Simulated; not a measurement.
Field-gradient calculation of Fe

System: Fe (P-1, 2 atoms in the cell).
Method: DFT, PBE, PAW with the program's default frozen-core files, scalar-relativistic, spin-polarised.

The structure derives from a Materials Project entry. It belongs to a series of runs on one base structure; here: equal xx and yy strain of +1 %, PAW files. Figures and captions count atoms from 1; the log counts them from 0 in places.

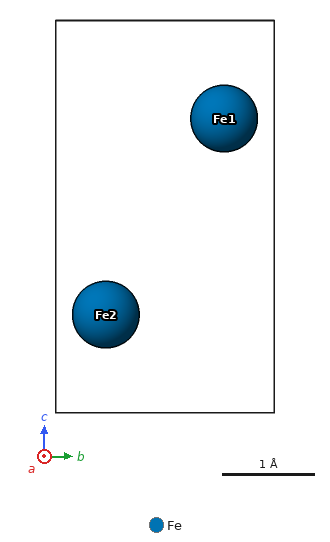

Figure 1. The structure as given in the input (ball-and-stick view of the cell of the calculation, along the a axis; atoms are numbered from 1 in the order of the input). Near neighbours in the crystal (not all of them lie inside the picture): Fe has 12 Fe at 2.44 to 2.70 Å.

### Input file
```yaml
crystal:
  lattice:
    - [2.4395272285, 0.0, 0.0]
    - [1.2132686221, 2.3822607542, 0.0]
    - [0.0073302769, -0.0001625628, 4.2730867543]
  atoms:
    - { symbol: Fe, position: [0.86300463, 0.77051534, 0.7500009], spin: 3.0 }
    - { symbol: Fe, position: [0.13699537, 0.22948466, 0.2499991], spin: 3.0 }
magnetization:
  spin_polarized: true
kpoints:
  mp_grid: { grid: [19, 17, 10] }
scf:
  occupations: { method: fermi_dirac, width: 0.05 }
hamiltonian:
  xc: pbe
  pseudopotentials: { kind: paw }
output:
  forces: true
  stress: true
  eigenvalues: true
  efg: { contact_densities: true }
  write_density: true
  write_potential: true
  elf: true
  volumetric_format: npy
```

Launched with:
```bash
dft run input.yaml --threads 1 --pin off --max-ram 3072MiB --backend cpu --events-out ev --progress --plain --runs-dir out
```

### The program's output
```
Engine: dft, x86_64-unknown-linux-gnu
Pseudopotentials: kind: paw
Pseudopotential: Fe, paw, valence charge 16, recommended cutoff 420 eV (normal), Fe.paw
Functional definition: PBE
  parameter kappa = 0.804
  parameter beta = 0.06672455060314922
  exchange = pbe_x(kappa = kappa, mu = beta*pi^2/3)
  correlation = pbe_c(beta = beta)
Crystal: 2 atoms, lattice volume = 24.833 Å³
Basis set: ecut = 420 eV, 483 PW (Γ), exchange–correlation on 36×36×60 points (8 copies of the dense FFT grid, shifted against one another)
Bands: 23, of which v1, the nominal top of the filled ones, is band 16 counted from 1 (15 counted from 0)
Symmetry: 2 space group operations
Space group: P-1 (ITA 2), of the structure as read, at distance tolerance 2.9e-5 Å
Magnetic group: BNS 2.4 (UNI 4), of the structure as read, at distance tolerance 2.9e-5 Å
k-points: 1616 of 3230
Non-local potential: Fe, projectors of the file, l = 0: 3, l = 1: 2, l = 2: 3, l = 3: 1
PAW form: soft (Blöchl's): semilocal exchange-correlation on the pseudo side does not see the compensation charge
PAW one-centre angular grid: Fe, 590 points (default); XC on 64 Gauss nodes
Initial density: superposition of atomic densities (chi_scale 0.1, normalization cell)
Starting moments: Σ|m| = 6 μB on 2 of 2 sites
Initial wavefunctions: pseudopotential atomic-orbital guess
Functional: x = pbe(κ = 0.804, μ = 0.2195149727645171), c = pbe(β = 0.06672455060314922)
SCF iter   1: F=—  HF=-8960.341093 eV  |F-HF|=—  |Δ(HF+E_count)|=         —  Δρ=7.31e-2 (↑7.31e-2 ↓4.42e-2)  dr2=1.73e0  dr2_m=2.42e-1  M=4.938 μB ∫|m|=5.003 μB  β_m=0.30  ethr=3.10e-3  ⟨swp⟩=4.6  Hψ=271192  notcnv=0
Mixer restart at iter 1: flushing history
preconditioner: auto → none  [metal: Δε(μ)=0.000 eV  Ē_g=8.073 eV  σ=0.050 eV  W_gap=0.00  n_scr=4 (ndim 8)  ℏωp=29.8 eV  f_vac=0.000  D(μ)=2.47/eV (n_scr^D=34)  sad-step TF]
SCF iter   2: F=—  HF=-8959.775554 eV  |F-HF|=—  |Δ(HF+E_count)|=   5.66e-1  Δρ=3.00e-2 (↑1.12e-2 ↓3.00e-2)  dr2=1.70e-1  dr2_m=6.22e-2  M=5.258 μB ∫|m|=5.352 μB  β_m=0.35  ethr=3.10e-3  ⟨swp⟩=2.5  Hψ=132966  notcnv=0  defer=4353
SCF iter   3: F=—  HF=-8960.093520 eV  |F-HF|=—  |Δ(HF+E_count)|=   3.18e-1  Δρ=1.77e-2 (↑1.77e-2 ↓1.47e-2)  dr2=1.48e-2  dr2_m=4.90e-2  M=5.306 μB ∫|m|=5.439 μB  β_m=0.60  ethr=5.30e-4  ⟨swp⟩=2.2  Hψ=106164  notcnv=0  defer=4354
SCF iter   4: F=—  HF=-8960.494461 eV  |F-HF|=—  |Δ(HF+E_count)|=   4.01e-1  Δρ=1.17e-2 (↑1.17e-2 ↓6.07e-3)  dr2=1.19e-2  dr2_m=1.46e-2  M=5.245 μB ∫|m|=5.422 μB  β_m=0.80  ethr=4.61e-5  ⟨swp⟩=2.6  Hψ=153222  notcnv=0  defer=4354
SCF iter   5: F=—  HF=-8960.613238 eV  |F-HF|=—  |Δ(HF+E_count)|=   1.19e-1  Δρ=7.42e-3 (↑7.42e-3 ↓1.04e-3)  dr2=1.01e-2  dr2_m=2.79e-3  M=5.207 μB ∫|m|=5.417 μB  β_m=0.81  ethr=3.71e-5  ⟨swp⟩=2.5  Hψ=137651  notcnv=0  defer=4263
SCF iter   6: F=—  HF=-8960.618828 eV  |F-HF|=—  |Δ(HF+E_count)|=   5.59e-3  Δρ=1.13e-3 (↑8.93e-4 ↓1.13e-3)  dr2=1.08e-5  dr2_m=2.30e-4  M=5.182 μB ∫|m|=5.401 μB  β_m=0.90  ethr=3.15e-5  ⟨swp⟩=2.6  Hψ=137538  notcnv=0  defer=4279
SCF iter   7: F=—  HF=-8960.618867 eV  |F-HF|=—  |Δ(HF+E_count)|=   3.95e-5  Δρ=3.54e-4 (↑2.89e-4 ↓3.54e-4)  dr2=1.17e-6  dr2_m=2.33e-5  M=5.182 μB ∫|m|=5.403 μB  β_m=0.95  ethr=3.37e-8  ⟨swp⟩=2.1  Hψ=124961  notcnv=0  defer=4273
SCF iter   8: F=—  HF=-8960.618866 eV  |F-HF|=—  |Δ(HF+E_count)|=   8.24e-7  Δρ=9.84e-5 (↑7.16e-5 ↓9.84e-5)  dr2=9.59e-7  dr2_m=1.57e-6  M=5.183 μB ∫|m|=5.404 μB  β_m=0.82  ethr=3.64e-9  ⟨swp⟩=2.2  Hψ=107784  notcnv=0  defer=4273
SCF iter   9: F=—  HF=-8960.618866 eV  |F-HF|=—  |Δ(HF+E_count)|=   2.30e-7  Δρ=5.00e-5 (↑3.83e-5 ↓5.00e-5)  dr2=2.90e-7  dr2_m=4.25e-7  M=5.183 μB ∫|m|=5.404 μB  β_m=0.68  ethr=3.00e-9  ⟨swp⟩=2.0  Hψ=98486  notcnv=0  defer=4273
SCF iter  10: F=—  HF=-8960.618866 eV  |F-HF|=—  |Δ(HF+E_count)|=   7.37e-8  Δρ=6.34e-6 (↑5.50e-6 ↓6.34e-6)  dr2=3.93e-9  dr2_m=6.86e-9  M=5.183 μB ∫|m|=5.404 μB  β_m=0.80  ethr=9.07e-10  ⟨swp⟩=2.0  Hψ=97851  notcnv=0  defer=4273
SCF iter  11: F=-8960.618866 eV  HF=-8960.618866 eV  |F-HF|=1.16e-10  |Δ(HF+E_count)|=   6.54e-9  Δρ=1.11e-6 (↑1.11e-6 ↓8.02e-7)  dr2=4.04e-10  dr2_m=6.11e-11  M=5.183 μB ∫|m|=5.404 μB  ethr=1.23e-11  ⟨swp⟩=7.5  Hψ=409354  notcnv=0
SCF 1 converged in 11 iterations: F = -8960.618866 eV  dr2 = 4.04e-10
  greatest PAW one-centre occupation: 1.002 electrons in one spin orbital (limit 2), on the Fe atom at site 1 (counted from 0), in its partial waves of l = 1
```

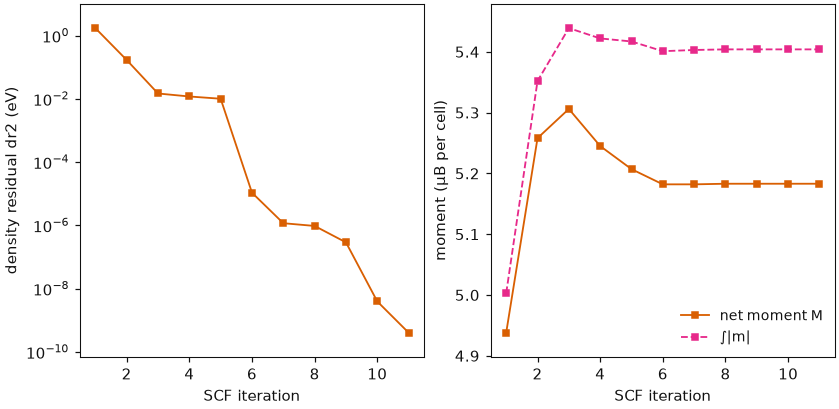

Figure 2. Convergence of the self-consistent field: density residual dr2 and magnetic moment against the SCF iteration. The residual falls at every step. The net moment goes from 4.9 to 5.2 μB per cell.

```
SCF converged after 11 iterations
Magnetization: 5.1828 μB (18.5914 up, 13.4086 down)
Absolute magnetization: 5.4043 μB (∫|ρ↑−ρ↓|, with the PAW one-centre terms)
Spin contamination: 0.0926 ħ² per cell (⟨S²⟩ above its minimum at these occupations)
Per-site moments (μB) at R_I (Å): [(2.6174158752987693, 1.00630498175625), (2.617415875298771, 1.00630498175625)]
Free energy (F): -8960.618866 eV
Harris-Foulkes:  -8960.618866 eV  (|F-HF|=1.16e-10)
Internal energy: -8960.602314 eV  (E = F + TS)
E sigma→0 (E₀):  -8960.610590 eV
Entropy (-TS):   -0.016552 eV (-8.276 meV/atom)
Fermi energy:    16.856529 eV
--- Per-component energies (eV) ---
  E_band       = -477.217820
  E_kinetic    = 696.167561
  E_local      = -4359.229805  (includes V_loc(G=0)·N_el)
  E_nonlocal   = 442.004347
  E_hartree    = 1823.338075
  E_xc         = -233.775254
  E_vxc        = -300.886166  (∫ρ·V_xc dr)
  E_paw        = -2735.343675  (= ΣΔE_a)
  E_vpaw       = -601.953477  (= ΣTr[D̂ρ^β])
  E_aug_tail   = 0.001843  (compensation charges beyond the density's cutoff)
  E_ewald      = -4593.765406
  E_smearing   = -0.016552  (= −TS)
  E_closure    = 0.000000  (closes the sum)
  Σ components = -8960.618866   (vs F -8960.618866, Δ=0.00e0)
--- Forces (eV/Å), atoms counted from 1 ---
  atom   1  Fe    -0.02589655     0.07747942     0.00009012
  atom   2  Fe     0.02589655    -0.07747942    -0.00009012
  max |Σ_I F_I| component: 0.00e0 eV/Å
--- Stress (GPa, compression-positive) ---
       -5.626738      -0.151565       0.054007
       -0.151562      -5.831466       0.000966
        0.054010       0.000965      -3.574595
  P = ⅓ Tr σ = -5.0109 GPa (-50.109 kbar)
--- PAW observables at the nuclei: V_zz in 10²¹ V/m², potentials from the cell's mean, atoms counted from 1 ---
  atom   1  Fe V_zz =    +0.206235   η = 0.3199   by run symmetry: allowed
            electrostatic potential = -3211.268506 V   contact ρ = 100576.617534 e/Å³   contact ρ_s (e/Å³): all electrons -4.266724, valence +2.116590
  atom   2  Fe V_zz =    +0.206235   η = 0.3199   by run symmetry: allowed
            electrostatic potential = -3211.268506 V   contact ρ = 100576.617534 e/Å³   contact ρ_s (e/Å³): all electrons -4.266724, valence +2.116590
--- Band table (eV; the first three rows and the last of 3232) ---
  k-point 0 ↑: bands = ["-71.4293", "-71.3803", "-37.5954", "-37.4011", "-37.3359", "-37.2980", "-37.2378", "-37.2292", "8.5398", "12.0839", "13.9533", "14.0598", "14.6720", "14.7320", "15.0416", "15.0952", "15.5459", "15.7613", "16.3377", "16.5144", "22.4154", "34.4165", "38.9883"]
  k-point 1 ↑: bands = ["-71.4281", "-71.3815", "-37.5884", "-37.4000", "-37.3374", "-37.3050", "-37.2376", "-37.2294", "8.6305", "12.0595", "13.9491", "14.0529", "14.6985", "14.7179", "15.0062", "15.0643", "15.5904", "15.7883", "16.1670", "16.2990", "22.9505", "34.5282", "38.2700"]
  k-point 2 ↑: bands = ["-71.4246", "-71.3850", "-37.5681", "-37.3971", "-37.3415", "-37.3247", "-37.2370", "-37.2300", "8.8985", "11.9571", "13.9482", "14.0345", "14.6039", "14.8265", "14.9332", "14.9920", "15.4465", "15.6891", "15.8483", "16.1875", "24.2741", "34.8503", "36.5730"]
  k-point 1615 ↓: bands = ["-68.2984", "-68.2708", "-34.6371", "-34.5876", "-34.4816", "-34.4222", "-34.3552", "-34.3089", "13.8190", "14.4631", "14.6284", "15.8073", "16.7723", "17.2259", "17.4087", "18.8849", "18.9783", "19.2128", "20.0385", "22.2864", "26.2508", "26.6630", "29.6753"]
```

### File rho_z.tsv
```
# z_ang	rho[e/angstrom^3]	rho_spin[e/angstrom^3]
# format = dft-planar-average/11
# lattice	2.439527228	0.000000000	0.000000000
# lattice	1.213268622	2.382260754	0.000000000
# lattice	0.007330277	-0.000162563	4.273086754
# sites	2
# site	26	3.045663092	1.835446533	3.204818912
# site	26	0.614463035	0.546651659	1.068267843
0.000000	2.602492e-1	-1.302177e-3
0.142436	2.765928e-1	4.983916e-3
0.284873	3.399875e-1	2.503930e-2
0.427309	5.295784e-1	7.012834e-2
0.569746	9.511272e-1	1.571898e-1
0.712182	1.663653e0	2.936619e-1
0.854619	2.553340e0	4.522727e-1
0.997055	3.220081e0	5.626449e-1
1.139491	3.220060e0	5.626414e-1
1.281928	2.553293e0	4.522642e-1
1.424364	1.663606e0	2.936534e-1
1.566801	9.510947e-1	1.571848e-1
1.709237	5.295600e-1	7.012730e-2
1.851674	3.399781e-1	2.504086e-2
1.994110	2.765868e-1	4.986566e-3
2.136547	2.602436e-1	-1.299272e-3
2.278983	2.765868e-1	4.986566e-3
2.421419	3.399781e-1	2.504086e-2
2.563856	5.295600e-1	7.012730e-2
2.706292	9.510947e-1	1.571848e-1
2.848729	1.663606e0	2.936534e-1
2.991165	2.553293e0	4.522642e-1
3.133602	3.220060e0	5.626414e-1
3.276038	3.220081e0	5.626449e-1
3.418474	2.553340e0	4.522727e-1
3.560911	1.663653e0	2.936619e-1
3.703347	9.511272e-1	1.571898e-1
3.845784	5.295784e-1	7.012834e-2
3.988220	3.399875e-1	2.503930e-2
4.130657	2.765928e-1	4.983916e-3
```

### File v_z.tsv
```
# z_ang	v_es[eV]	v_tot_up[eV]	v_tot_dn[eV]
# format = dft-planar-average/11
# xc	pbe
# density_cutoff_ev	1680
# datasets	Fe=:simpson_from_first_knot:soft
# lattice	2.439527228	0.000000000	0.000000000
# lattice	1.213268622	2.382260754	0.000000000
# lattice	0.007330277	-0.000162563	4.273086754
# sites	2
# site	26	3.045663092	1.835446533	3.204818912
# site	26	0.614463035	0.546651659	1.068267843
0.000000	1.671701e1	6.689562e0	6.168664e0
0.142436	1.612002e1	5.913026e0	5.583183e0
0.284873	1.404625e1	3.233322e0	3.303610e0
0.427309	1.064979e1	-1.135897e0	-6.908374e-1
0.569746	6.733585e0	-6.164442e0	-5.515225e0
0.712182	3.163493e0	-1.077411e1	-1.010741e1
0.854619	5.549695e-1	-1.419303e1	-1.360208e1
0.997055	-7.981939e-1	-1.599250e1	-1.546679e1
1.139491	-7.981606e-1	-1.599246e1	-1.546674e1
1.281928	5.550670e-1	-1.419289e1	-1.360192e1
1.424364	3.163646e0	-1.077389e1	-1.010718e1
1.566801	6.733773e0	-6.164176e0	-5.514942e0
1.709237	1.064998e1	-1.135627e0	-6.905496e-1
1.851674	1.404640e1	3.233542e0	3.303860e0
1.994110	1.612011e1	5.913166e0	5.583372e0
2.136547	1.671708e1	6.689660e0	6.168818e0
2.278983	1.612011e1	5.913166e0	5.583372e0
2.421419	1.404640e1	3.233542e0	3.303860e0
2.563856	1.064998e1	-1.135627e0	-6.905496e-1
2.706292	6.733773e0	-6.164176e0	-5.514942e0
2.848729	3.163646e0	-1.077389e1	-1.010718e1
2.991165	5.550670e-1	-1.419289e1	-1.360192e1
3.133602	-7.981606e-1	-1.599246e1	-1.546674e1
3.276038	-7.981939e-1	-1.599250e1	-1.546679e1
3.418474	5.549695e-1	-1.419303e1	-1.360208e1
3.560911	3.163493e0	-1.077411e1	-1.010741e1
3.703347	6.733585e0	-6.164442e0	-5.515225e0
3.845784	1.064979e1	-1.135897e0	-6.908374e-1
3.988220	1.404625e1	3.233322e0	3.303610e0
4.130657	1.612002e1	5.913026e0	5.583183e0
```

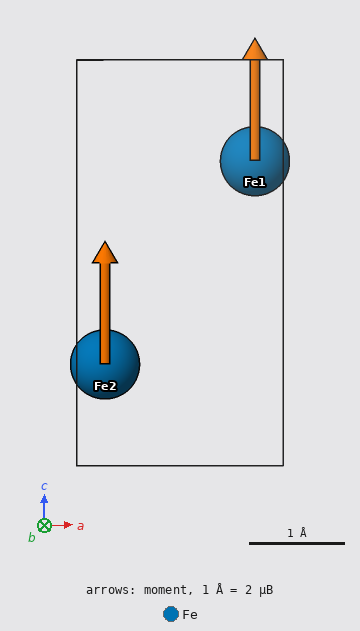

Figure 3. Magnetic moments of the sites as orange arrows (ball-and-stick view of the cell of the calculation, along the b axis; atoms are numbered from 1 in the order of the input); small moments hardly show. The run is collinear, so the axis drawn is arbitrary. Site moments: Fe1, Fe2 (2.62 μB). They are counted near the atoms and needn't add up to the moment of the cell.

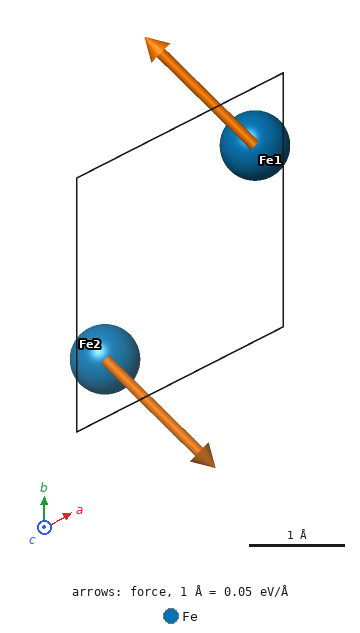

Figure 4. Forces on the atoms as orange arrows (ball-and-stick view of the cell of the calculation, along the c axis; atoms are numbered from 1 in the order of the input). The largest act on Fe1, Fe2 (0.08 eV/Å). The geometry is not a stationary point of this energy.

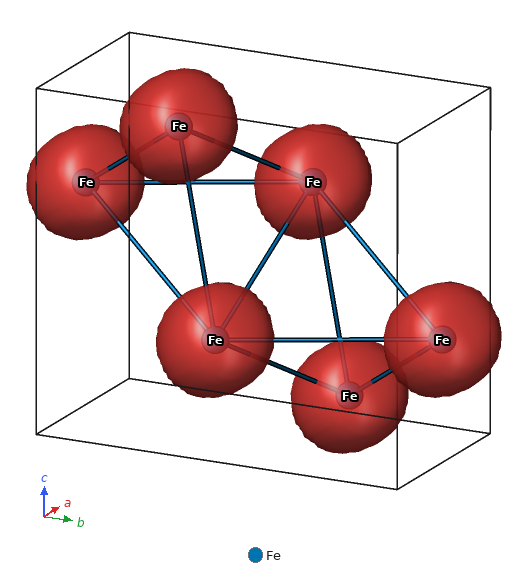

Figure 5. Isosurface of the spin density at +0.5 e/Å³ (red), seen at an oblique angle. Sticks mark near contacts. The outline is the cell set on symmetry axes. The cell of the calculation (2 atoms) carries 5.2 μB net. In a PAW calculation such maps are meaningful between the atoms, not at the nuclei.

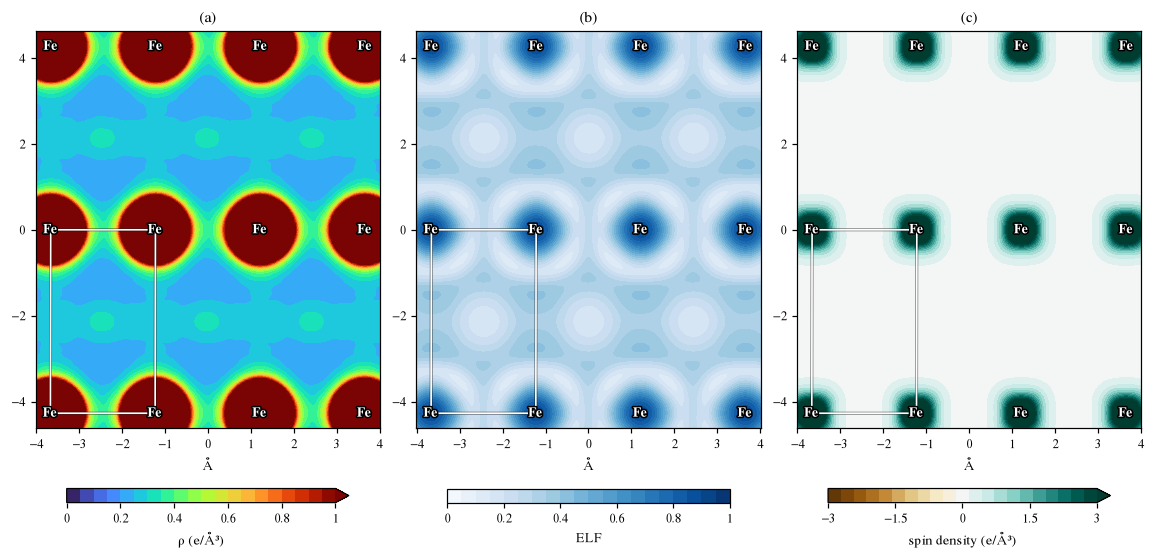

Figure 6. (a) valence charge density (pseudo); (b) ELF; (c) spin density (up minus down) on the (010) plane of the conventional cell. Fe–Fe (2.44 Å): the density is about 0.37 e/Å³ at the midpoint; the ELF is about 0.25 at the midpoint; no shared electron pair. Away from the nuclei the density in this plane falls to 0.21 e/Å³ at its lowest. The strong features right at Fe lie inside the PAW spheres (semicore, d or f shells) and say nothing about bonding. The cell of the calculation (2 atoms) carries 5.2 μB net.

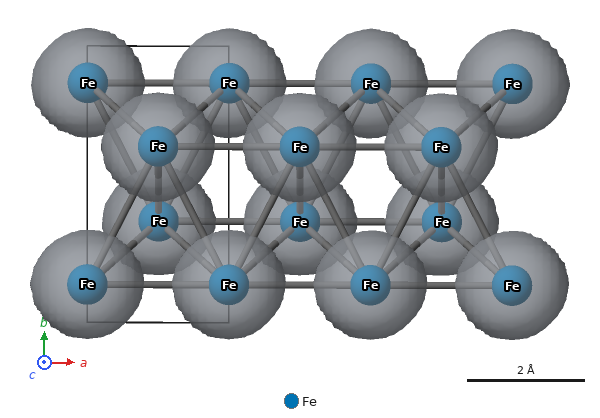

Figure 7. Isosurface of the valence pseudo-density at 0.5 e/Å³ (grey), seen along the c axis. Sticks mark near contacts. The outline is the cell set on symmetry axes. At this value the density breaks into separate islands; it holds about 85 % of the electrons treated as valence (semicore included). It is pinched off along the Fe–Fe (2.44 Å), Fe–Fe (2.50 Å) and Fe–Fe (2.67 Å) contacts. On the grid the lowest density along these lines, outside the cores, is 0.37 e/Å³ (Fe–Fe, 2.44 Å), 0.32 e/Å³ (Fe–Fe, 2.50 Å) and 0.26 e/Å³ (Fe–Fe, 2.67 Å).

### Summary

```tsv
quantity	value
outcome	converged
space group (tolerance 0.01 Å)	P-1 (2)
electrons treated	32
free energy	−8960.6189 eV
Fermi energy	16.857 eV
net moment of the cell	5.18 μB
integrated absolute moment	5.40 μB
pressure	−5.01 GPa
field gradient V_zz (10²¹ V/m²)	Fe 0.21, Fe 0.21
largest force (length of the vector)	0.082 eV/Å
hardware	1 thread of Intel Xeon (Sapphire Rapids), 64 GiB of memory available, shared host
wall time	1.8 min
peak memory	1.5 GiB
```

### Notes

The cell is under a tension of 5.0 GPa at this level, so it is not at its equilibrium volume.
